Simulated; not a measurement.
# S_i (4-fold void) (0) in a 56-atom cell of MgSc2S4 (Fd-3m)

Aim: the structure, spin and electronic states of S_i (4-fold void) in MgSc2S4 (Fd-3m) with charge 0. The model is a cell of 56 host atoms with 1 S put in.

Program: an electronic-structure code. Level of theory: plane-wave PAW DFT, PBEsol; relaxation and single points of a defect supercell. Results are calculated unless marked as measured.

### 1. Set-up

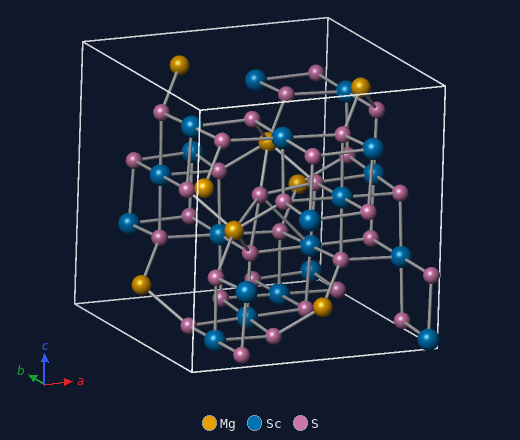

The cell as given, slightly off an axis (magnesium orange, scandium blue, sulfur pink). Some periodic images of atoms are drawn too.

The cell holds 57 atoms: 8 Mg, 16 Sc and 33 S. Its edges and angles: a = 10.581 Å, b = 10.581 Å, c = 10.581 Å, α = 90.0°, β = 90.0°, γ = 90.0°. It derives from MgSc2S4 (space group Fd-3m). Nearest the centre at fractional (0.162, 0.125, 0.088): S57 at 0.00 Å, Mg1 at 2.36 Å, Mg5 at 2.36 Å, S25 at 2.36 Å, S49 at 2.36 Å, S53 at 2.79 Å, S46 at 2.79 Å, S37 at 3.16 Å.

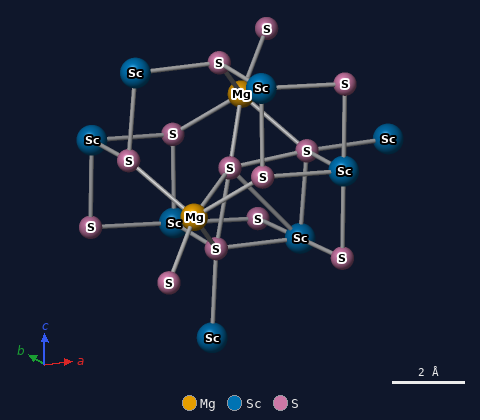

The atoms within 5 Å of the centre.

Known beforehand: the electronic dielectric constant, 6.61, and the static one, 15.67, from a response run on this crystal (DFPT, PBEsol) at that run's own cell.

The cell's shortest repeat is 10.6 Å.

### 2. Relaxing the atoms, PBEsol

Random displacements of about 0.05 Å break the site symmetry at the start, so that the relaxation can reach a distorted minimum if there is one. Forces are taken at one point at (¼, ¼, ¼).

Input file q0.relax/input.yaml:

```yaml
crystal:
  lattice:
    - [10.58071308, 0.0, 0.0]
    - [0.0, 10.58071308, 0.0]
    - [0.0, 0.0, 10.58071308]
  atoms:
    - { symbol: Mg, position: [0.0, 0.0, 0.0] }
    - { symbol: Mg, position: [0.0, 0.5, 0.5] }
    - { symbol: Mg, position: [0.5, 0.0, 0.5] }
    - { symbol: Mg, position: [0.5, 0.5, 0.0] }
    - { symbol: Mg, position: [0.25, 0.25, 0.25] }
    - { symbol: Mg, position: [0.25, 0.75, 0.75] }
    - { symbol: Mg, position: [0.75, 0.25, 0.75] }
    - { symbol: Mg, position: [0.75, 0.75, 0.25] }
    - { symbol: Sc, position: [0.125, 0.125, 0.625] }
    - { symbol: Sc, position: [0.125, 0.625, 0.125] }
    - { symbol: Sc, position: [0.625, 0.125, 0.125] }
    - { symbol: Sc, position: [0.625, 0.625, 0.625] }
    - { symbol: Sc, position: [0.375, 0.375, 0.625] }
    - { symbol: Sc, position: [0.375, 0.875, 0.125] }
    - { symbol: Sc, position: [0.875, 0.375, 0.125] }
    - { symbol: Sc, position: [0.875, 0.875, 0.625] }
    - { symbol: Sc, position: [0.375, 0.125, 0.875] }
    - { symbol: Sc, position: [0.375, 0.625, 0.375] }
    - { symbol: Sc, position: [0.875, 0.125, 0.375] }
    - { symbol: Sc, position: [0.875, 0.625, 0.875] }
    - { symbol: Sc, position: [0.125, 0.375, 0.875] }
    - { symbol: Sc, position: [0.125, 0.875, 0.375] }
    - { symbol: Sc, position: [0.625, 0.375, 0.375] }
    - { symbol: Sc, position: [0.625, 0.875, 0.875] }
    - { symbol: S, position: [0.38308278, 0.11691722, 0.11691722] }
    - { symbol: S, position: [0.38308278, 0.61691722, 0.61691722] }
    - { symbol: S, position: [0.88308278, 0.11691722, 0.61691722] }
    - { symbol: S, position: [0.88308278, 0.61691722, 0.11691722] }
    - { symbol: S, position: [0.36691722, 0.36691722, 0.86691722] }
    - { symbol: S, position: [0.36691722, 0.86691722, 0.36691722] }
    - { symbol: S, position: [0.86691722, 0.36691722, 0.36691722] }
    - { symbol: S, position: [0.86691722, 0.86691722, 0.86691722] }
    - { symbol: S, position: [0.36691722, 0.13308278, 0.63308278] }
    - { symbol: S, position: [0.36691722, 0.63308278, 0.13308278] }
    - { symbol: S, position: [0.86691722, 0.13308278, 0.13308278] }
    - { symbol: S, position: [0.86691722, 0.63308278, 0.63308278] }
    - { symbol: S, position: [0.11691722, 0.11691722, 0.38308278] }
    - { symbol: S, position: [0.11691722, 0.61691722, 0.88308278] }
    - { symbol: S, position: [0.61691722, 0.11691722, 0.88308278] }
    - { symbol: S, position: [0.61691722, 0.61691722, 0.38308278] }
    - { symbol: S, position: [0.38308278, 0.38308278, 0.38308278] }
    - { symbol: S, position: [0.38308278, 0.88308278, 0.88308278] }
    - { symbol: S, position: [0.88308278, 0.38308278, 0.88308278] }
    - { symbol: S, position: [0.88308278, 0.88308278, 0.38308278] }
    - { symbol: S, position: [0.13308278, 0.36691722, 0.63308278] }
    - { symbol: S, position: [0.13308278, 0.86691722, 0.13308278] }
    - { symbol: S, position: [0.63308278, 0.36691722, 0.13308278] }
    - { symbol: S, position: [0.63308278, 0.86691722, 0.63308278] }
    - { symbol: S, position: [0.13308278, 0.13308278, 0.86691722] }
    - { symbol: S, position: [0.13308278, 0.63308278, 0.36691722] }
    - { symbol: S, position: [0.63308278, 0.13308278, 0.36691722] }
    - { symbol: S, position: [0.63308278, 0.63308278, 0.86691722] }
    - { symbol: S, position: [0.11691722, 0.38308278, 0.11691722] }
    - { symbol: S, position: [0.11691722, 0.88308278, 0.61691722] }
    - { symbol: S, position: [0.61691722, 0.38308278, 0.61691722] }
    - { symbol: S, position: [0.61691722, 0.88308278, 0.11691722] }
    - { symbol: S, position: [0.161988, 0.125, 0.088012] }
  host:
    repeats: [1, 1, 1]
    atoms:
      - { symbol: Mg, position: [0.0, 0.0, 0.0] }
      - { symbol: Mg, position: [0.0, 0.5, 0.5] }
      # ... 54 more atoms of the perfect host
basis:
  ecutwfc: 420
  xc_grid: 2
hamiltonian:
  xc: pbesol
kpoints:
  mp_grid: { grid: [1, 1, 1], shift: [0.25, 0.25, 0.25] }
scf:
  occupations: { method: fixed }
  max_iter: 60
output:
  forces: true
  charged_corrections:
    epsilon: 6.61
    static_epsilon: 15.67
    defect_position: [0.161988, 0.125, 0.088012]
relax:
  f_tol: 0.02
  max_steps: 80
  random_displacement: { amplitude: 0.05, seed: 8785 }
checkpoint:
  write: "../q0.relax.run"
  compress: false
  write_wavefunctions: true
  write_every: 100000
```

Run with:

```console
$ dft run input.yaml --threads 4 --pin off --max-ram 14131MiB --backend cpu --events-out ev --progress --plain --runs-dir out
```

Numbers of over 12 decimals in the logs are rounded to 6 here.

Output:

```text
[... repeated set-up lines and file paths are left out, and long positions are rounded to six places ...]
Engine: dft, aarch64-unknown-linux-gnu
Pseudopotentials: kind: paw
Pseudopotential: Mg, paw, valence charge 10, recommended cutoff 420 eV (normal), Mg.paw
Pseudopotential: Sc, paw, valence charge 11, recommended cutoff 420 eV (normal), Sc.paw
Pseudopotential: S, paw, valence charge 6, recommended cutoff 420 eV (normal), S.paw
Functional definition: PBEsol
  exchange = pbesol_x
  correlation = pbesol_c
Crystal: 57 atoms, lattice volume = 1184.527 Å³
Basis set: ecut = 420 eV, 23031 PW (Γ), exchange–correlation on 144×144×144 points (8 copies of the dense FFT grid, shifted against one another)
Bands: 284, of which v1, the nominal top of the filled ones, is band 227 counted from 1 (226 counted from 0)
Symmetry: 1 space group operations
k-points: 1
Non-local potential: Mg, projectors of the file, l = 0: 3, l = 1: 2, l = 2: 1
Non-local potential: Sc, projectors of the file, l = 0: 3, l = 1: 2, l = 2: 3, l = 3: 1
Non-local potential: S, projectors of the file, l = 0: 2, l = 1: 2, l = 2: 2
PAW form: soft (Blöchl's): semilocal exchange-correlation on the pseudo side does not see the compensation charge
PAW frozen core: Mg, regenerated for the run's functional, and the local potential with it (the file was generated under x = pbe(κ = 0.804, μ = 0.219515), c = pbe(β = 0.066725))
PAW frozen core: Sc, regenerated for the run's functional, and the local potential with it (the file was generated under x = pbe(κ = 0.804, μ = 0.219515), c = pbe(β = 0.066725))
PAW frozen core: S, regenerated for the run's functional, and the local potential with it (the file was generated under x = pbe(κ = 0.804, μ = 0.219515), c = pbe(β = 0.066725))
PAW one-centre angular grid: Mg, 110 points (default); XC on 64 Gauss nodes
PAW one-centre angular grid: Sc, 590 points (default); XC on 64 Gauss nodes
PAW one-centre angular grid: S, 110 points (default); XC on 64 Gauss nodes
Initial density: superposition of atomic densities (neutral atoms: chi_scale 0, normalization atom), corrected by the library's trained network
Initial wavefunctions: pseudopotential atomic-orbital guess
Functional: x = pbesol(κ = 0.804, μ = 0.123457), c = pbesol(β = 0.046)
SCF iter   1: F=—  HF=-78377.164385 eV  |F-HF|=—  |Δ(HF+E_count)|=         —  Δρ=6.89e-3  dr2=6.75e-1  ethr=1.77e-3  ⟨swp⟩=5.0  Hψ=905  notcnv=0  defer=53
preconditioner: auto → Resta (q_TF=auto, 2.325 Å⁻¹)  ε∞=6.3  [insulator: Δε(μ)=0.180 eV  Ē_g=7.568 eV  n_scr=250 (ndim 8)  ℏωp=17.5 eV  f_vac=0.021  ε∞_Penn≈6.3]
SCF iter   2: F=—  HF=-78377.021329 eV  |F-HF|=—  |Δ(HF+E_count)|=   1.43e-1  Δρ=4.80e-3  dr2=4.14e-1  ethr=1.49e-4  ⟨swp⟩=3.0  Hψ=437  notcnv=0  defer=55
SCF iter   3: F=—  HF=-78377.107950 eV  |F-HF|=—  |Δ(HF+E_count)|=   8.66e-2  Δρ=8.46e-3  dr2=1.47e0  ethr=9.12e-5  ⟨swp⟩=3.0  Hψ=369  notcnv=0  defer=55  recentre
SCF iter   4: F=—  HF=-78376.992769 eV  |F-HF|=—  |Δ(HF+E_count)|=   1.15e-1  Δρ=2.95e-3  dr2=1.63e-1  ethr=9.12e-5  ⟨swp⟩=3.0  Hψ=336  notcnv=0  defer=55
SCF iter   5: F=—  HF=-78376.984504 eV  |F-HF|=—  |Δ(HF+E_count)|=   8.27e-3  Δρ=2.00e-3  dr2=7.64e-2  ethr=3.60e-5  ⟨swp⟩=2.0  Hψ=367  notcnv=0  defer=55
SCF iter   6: F=—  HF=-78376.983452 eV  |F-HF|=—  |Δ(HF+E_count)|=   1.05e-3  Δρ=7.16e-4  dr2=9.58e-3  ethr=1.68e-5  ⟨swp⟩=1.0  Hψ=234  notcnv=0  defer=53
SCF iter   7: F=—  HF=-78376.984181 eV  |F-HF|=—  |Δ(HF+E_count)|=   7.28e-4  Δρ=4.09e-4  dr2=2.61e-3  ethr=2.11e-6  ⟨swp⟩=1.0  Hψ=284  notcnv=0  defer=50
SCF iter   8: F=—  HF=-78376.984311 eV  |F-HF|=—  |Δ(HF+E_count)|=   1.31e-4  Δρ=4.35e-4  dr2=3.72e-3  ethr=5.75e-7  ⟨swp⟩=1.0  Hψ=234  notcnv=0  defer=50
SCF iter   9: F=—  HF=-78376.984594 eV  |F-HF|=—  |Δ(HF+E_count)|=   2.83e-4  Δρ=8.81e-4  dr2=1.54e-2  ethr=5.75e-7  ⟨swp⟩=2.0  Hψ=365  notcnv=0  defer=50  recentre
SCF iter  10: F=—  HF=-78376.984281 eV  |F-HF|=—  |Δ(HF+E_count)|=   3.13e-4  Δρ=1.11e-4  dr2=2.34e-4  ethr=5.75e-7  ⟨swp⟩=2.0  Hψ=235  notcnv=0  defer=50
SCF iter  11: F=—  HF=-78376.984282 eV  |F-HF|=—  |Δ(HF+E_count)|=   1.57e-6  Δρ=8.02e-5  dr2=1.27e-4  ethr=5.16e-8  ⟨swp⟩=1.0  Hψ=234  notcnv=0  defer=50
SCF iter  12: F=-78376.984276 eV  HF=-78376.984279 eV  |F-HF|=2.91e-6  |Δ(HF+E_count)|=   2.84e-6  Δρ=1.59e-5  dr2=4.07e-6  ethr=2.20e-9  ⟨swp⟩=3.0  Hψ=702  notcnv=0
SCF 1 converged in 12 iterations: F = -78376.984276 eV  dr2 = 4.07e-6
  greatest PAW one-centre occupation: 1.000 electrons in one spin orbital (limit 2), on the Mg atom at site 0 (counted from 0), in its partial waves of l = 0
relax step   1: F+E_penalty+E_count = -78376.98427646 eV  Δ(F+E_penalty+E_count) = +0.000e0 eV  max|allowed force component| = 1.791e0 eV/Å  Δτ_max = 0.0000 Å  (12 SCF iters, dr2 threshold 1.00e-5 eV, accepted)
[... the SCF cycles and remarks between the steps are left out from here to the last step ...]
relax step   2: F+E_penalty+E_count = -78378.44801173 eV  Δ(F+E_penalty+E_count) = -1.464e0 eV  max|allowed force component| = 2.009e0 eV/Å  Δτ_max = 0.1948 Å  (6 SCF iters, dr2 threshold 1.00e-4 eV, accepted)
relax step   3: F+E_penalty+E_count = -78379.19798065 eV  Δ(F+E_penalty+E_count) = -7.500e-1 eV  max|allowed force component| = 2.398e0 eV/Å  Δτ_max = 0.1949 Å  (5 SCF iters, dr2 threshold 1.00e-4 eV, accepted)
relax step   4: F+E_penalty+E_count = -78379.83260568 eV  Δ(F+E_penalty+E_count) = -6.346e-1 eV  max|allowed force component| = 1.779e0 eV/Å  Δτ_max = 0.1981 Å  (5 SCF iters, dr2 threshold 1.00e-4 eV, accepted)
relax step   5: F+E_penalty+E_count = -78380.22339907 eV  Δ(F+E_penalty+E_count) = -3.908e-1 eV  max|allowed force component| = 8.218e-1 eV/Å  Δτ_max = 0.1969 Å  (5 SCF iters, dr2 threshold 1.00e-4 eV, accepted)
relax step   6: F+E_penalty+E_count = -78380.45114089 eV  Δ(F+E_penalty+E_count) = -2.277e-1 eV  max|allowed force component| = 6.044e-1 eV/Å  Δτ_max = 0.2000 Å  (5 SCF iters, dr2 threshold 1.00e-4 eV, accepted)
relax step   7: F+E_penalty+E_count = -78380.61754152 eV  Δ(F+E_penalty+E_count) = -1.664e-1 eV  max|allowed force component| = 7.777e-1 eV/Å  Δτ_max = 0.1951 Å  (5 SCF iters, dr2 threshold 7.79e-5 eV, accepted)
relax step   8: F+E_penalty+E_count = -78380.74928888 eV  Δ(F+E_penalty+E_count) = -1.317e-1 eV  max|allowed force component| = 4.472e-1 eV/Å  Δτ_max = 0.1948 Å  (5 SCF iters, dr2 threshold 1.00e-4 eV, accepted)
relax step   9: F+E_penalty+E_count = -78380.87729443 eV  Δ(F+E_penalty+E_count) = -1.280e-1 eV  max|allowed force component| = 3.011e-1 eV/Å  Δτ_max = 0.1950 Å  (5 SCF iters, dr2 threshold 6.61e-5 eV, accepted)
relax step  10: F+E_penalty+E_count = -78380.82917473 eV  Δ(F+E_penalty+E_count) = +4.812e-2 eV  max|allowed force component| = 8.538e-1 eV/Å  Δτ_max = 0.1953 Å  (6 SCF iters, dr2 threshold 3.00e-5 eV, rejected (line search))
relax step  11: F+E_penalty+E_count = -78380.94968385 eV  Δ(F+E_penalty+E_count) = -7.239e-2 eV  max|allowed force component| = 9.340e-2 eV/Å  Δτ_max = 0.0947 Å  (8 SCF iters, accepted)
relax step  12: F+E_penalty+E_count = -78380.95843308 eV  Δ(F+E_penalty+E_count) = -8.749e-3 eV  max|allowed force component| = 6.974e-2 eV/Å  Δτ_max = 0.0615 Å  (7 SCF iters, dr2 threshold 8.39e-7 eV, accepted)
relax step  13: F+E_penalty+E_count = -78380.96093652 eV  Δ(F+E_penalty+E_count) = -2.503e-3 eV  max|allowed force component| = 3.113e-2 eV/Å  Δτ_max = 0.0199 Å  (6 SCF iters, dr2 threshold 4.68e-7 eV, accepted)
SCF iter   1: F=—  HF=-78380.960865 eV  |F-HF|=—  |Δ(HF+E_count)|=         —  Δρ=2.11e-4  dr2=4.32e-4  ethr=1.10e-6  ⟨swp⟩=5.0  Hψ=521  notcnv=0  defer=55
SCF iter   2: F=—  HF=-78380.960782 eV  |F-HF|=—  |Δ(HF+E_count)|=   8.30e-5  Δρ=1.09e-4  dr2=8.77e-5  ethr=9.52e-8  ⟨swp⟩=2.0  Hψ=398  notcnv=0  defer=54
SCF iter   3: F=—  HF=-78380.961386 eV  |F-HF|=—  |Δ(HF+E_count)|=   6.04e-4  Δρ=2.71e-5  dr2=9.78e-6  ethr=1.93e-8  ⟨swp⟩=2.0  Hψ=374  notcnv=0  defer=51
SCF iter   4: F=—  HF=-78380.961386 eV  |F-HF|=—  |Δ(HF+E_count)|=   2.77e-7  Δρ=6.76e-6  dr2=8.13e-7  ethr=2.15e-9  ⟨swp⟩=2.0  Hψ=440  notcnv=0  defer=51
SCF iter   5: F=-78380.961386 eV  HF=-78380.961386 eV  |F-HF|=1.15e-8  |Δ(HF+E_count)|=   9.96e-8  Δρ=2.12e-6  dr2=9.82e-8  ethr=2.20e-11  ⟨swp⟩=3.0  Hψ=1130  notcnv=0
SCF 14 converged in 5 iterations: F = -78380.961386 eV  dr2 = 9.82e-8
relax step  14: F+E_penalty+E_count = -78380.96138610 eV  Δ(F+E_penalty+E_count) = -4.496e-4 eV  max|allowed force component| = 1.014e-2 eV/Å  Δτ_max = 0.0049 Å  (5 SCF iters, accepted)
NSCF: frozen V_eff on 1 k-points
the band table was solved once a step of the walk had ended and its energy, with any forces and stress, was formed, with the checks that follow a solve (1211 applications of the Hamiltonian). They found nothing against the state; [...]
SCF converged after 5 iterations
Free energy (F): -78380.961386 eV
Harris-Foulkes:  -78380.961386 eV  (|F-HF|=1.15e-8)
Internal energy: -78380.961386 eV  (E = F + TS)
E sigma→0 (E₀):  -78380.961386 eV
Fermi energy:    6.146803 eV
--- Per-component energies (eV) ---
  E_band       = -5740.227165
  E_kinetic    = 8360.748743
  E_local      = -33330.591166  (includes V_loc(G=0)·N_el)
  E_nonlocal   = 3005.819347
  E_hartree    = 11863.913991
  E_xc         = -5098.622360
  E_vxc        = -5295.006438  (∫ρ·V_xc dr)
  E_paw        = -36425.915593  (= ΣΔE_a)
  E_vpaw       = -2209.033465  (= ΣTr[D̂ρ^β])
  E_aug_tail   = 0.000193  (compensation charges beyond the density's cutoff)
  E_ewald      = -26760.894166
  E_core_change = 4.579626  (= ΣΔE_core)
  E_smearing   = -0.000000  (= −TS)
  E_closure    = 0.000000  (closes the sum)
  Σ components = -78380.961386   (vs F -78380.961386, Δ=0.00e0)
--- Forces (eV/Å), atoms counted from 1 ---
  atom   1  Mg     0.00599924    -0.00207981     0.00237299
  atom   2  Mg    -0.00091777     0.00086400    -0.00019636
  [... 2 atoms left out ...]
  atom   5  Mg     0.00446156     0.00065529     0.00530076
  [... 11 atoms left out ...]
  atom  17  Sc     0.01013645     0.00018155    -0.00239092
  [... 7 atoms left out ...]
  atom  25  S     -0.00980126     0.00412697    -0.00321791
  [... 9 atoms left out ...]
  atom  35  S     -0.00462572     0.00118984    -0.00000153
  [... 1 atom left out ...]
  atom  37  S      0.00072357    -0.00117724    -0.00049702
  [... 8 atoms left out ...]
  atom  46  S     -0.00161164     0.00093411    -0.00080036
  [... 2 atoms left out ...]
  atom  49  S      0.00254107     0.00484251    -0.00415425
  [... 3 atoms left out ...]
  atom  53  S     -0.00290575     0.00502032    -0.00554850
  [... 3 atoms left out ...]
  atom  57  S     -0.00755446    -0.00258134     0.00201135
  max |Σ_I F_I| component: 7.04e-5 eV/Å
--- Band table (eV) ---
  k-point 0: bands = ["-68.3477", "-68.3176", "-68.3127", "-68.3073", [... 276 left out ...] "10.2642", "10.2932", "10.3179", "10.3427"]
--- Relaxed structure (14 steps of the walk, 13 accepted, 0 SCFs on fresh bases) ---
  F+E_penalty+E_count = -78380.96138610 eV   max|allowed force component| = 1.014e-2 eV/Å
  atoms:
    - { symbol: Mg, position: [-0.009893, -0.011192, 0.015956] }
    - { symbol: Mg, position: [0.002005, 0.500135, 0.503866] }
    [... 2 atoms left out ...]
    - { symbol: Mg, position: [0.251255, 0.252904, 0.248239] }
    [... 11 atoms left out ...]
    - { symbol: Sc, position: [0.397608, 0.128180, 0.879158] }
    [... 7 atoms left out ...]
    - { symbol: S, position: [0.393832, 0.117852, 0.124837] }
    [... 9 atoms left out ...]
    - { symbol: S, position: [0.869930, 0.140685, 0.135647] }
    [... 1 atom left out ...]
    - { symbol: S, position: [0.115646, 0.115300, 0.374192] }
    [... 8 atoms left out ...]
    - { symbol: S, position: [0.138307, 0.864797, 0.138029] }
    [... 2 atoms left out ...]
    - { symbol: S, position: [0.035201, 0.137786, 0.830375] }
    [... 3 atoms left out ...]
    - { symbol: S, position: [0.112857, 0.390642, 0.127910] }
    [... 3 atoms left out ...]
    - { symbol: S, position: [0.177013, 0.134883, -0.028951] }
```

Wall time 2.6 min (4 threads of Arm Neoverse V2, shared host); peak memory 2 GiB; 9.9 min of CPU time.

Relaxation path:

```
step  energy less that of the first step (eV)  largest force component (eV/Å)
   1                                   0.0000                          1.7910
   2                                  -1.4637                          2.0086
   3                                  -2.2137                          2.3975
   4                                  -2.8483                          1.7793
   5                                  -3.2391                          0.8218
   6                                  -3.4669                          0.6044
   7                                  -3.6333                          0.7777
   8                                  -3.7650                          0.4472
   9                                  -3.8930                          0.3011
  10                                  -3.8449                          0.8538
  11                                  -3.9654                          0.0934
  12                                  -3.9742                          0.0697
  13                                  -3.9767                          0.0311
  14                                  -3.9771                          0.0101
```

Relaxation step 10 was tried and not accepted.

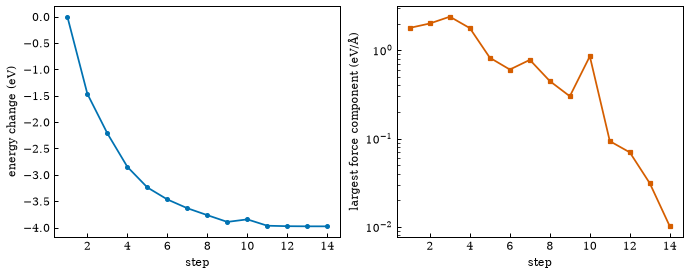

Energy and largest force along the relaxation.

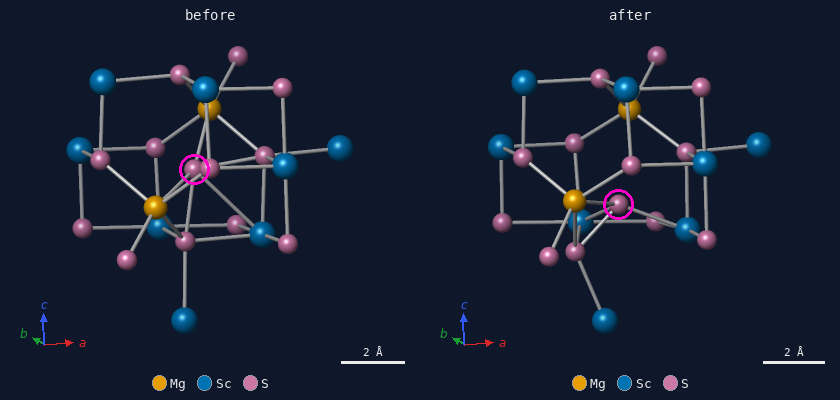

Before and after: the atoms that start within 5 Å of the centre. S57, which moves most, is ringed if it is among them.

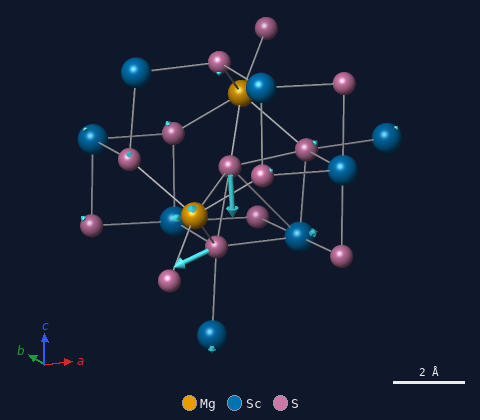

Displacements in the relaxation from the typed sites near the centre, scaled, the mean shift taken out; the longest in the cell stands for 1.26 Å.

The atoms that moved most (Å, from the sites as typed, ahead of the random displacement, the mean shift of all atoms taken out):

```
atom      dx      dy      dz  length
 S57   0.160   0.097  -1.246   1.260
 S49  -1.035   0.042  -0.395   1.109
Sc17   0.240   0.026   0.036   0.244
 Mg1  -0.104  -0.126   0.160   0.229
Sc21  -0.051  -0.166   0.091   0.196
 Sc9   0.011   0.023  -0.183   0.185
 S39   0.155  -0.024   0.061   0.168
 S25   0.114   0.002   0.075   0.137
```

The largest force component ends at 0.0101 eV/Å, within the tolerance of 0.02 eV/Å. The energy fell by 3.98 eV, counted from the randomly displaced start.

Neighbours of S57 at the end:

```
atom  distance (Å)
 S49         2.114
Sc17         2.529
 Mg1         2.554
Sc21         2.623
 S25         2.818
 S53         3.246
 Mg5         3.283
 S29         3.359
 S46         3.385
```

Among the atoms that came to bonding distance: S49–S57 2.11 Å (from 2.36).

(Part 1 of 2 ends here.)

[Logs are printed without paths, hosts, clocks, repeated set-up lines and the standing remarks that a program may print on its own settings, such as how far it seeks lower states.]

[Hosts, paths, dates, database ids (printed as entryN), source tags and the programs' standing remarks are cut or masked in the printed files.]

[A defect's name tells the site on which it was built; relaxed atoms can leave that site.]

[For some hosts the program warned that the k-mesh of the response run may be too coarse for force constants and the static dielectric constant; such warnings are not shown here.]
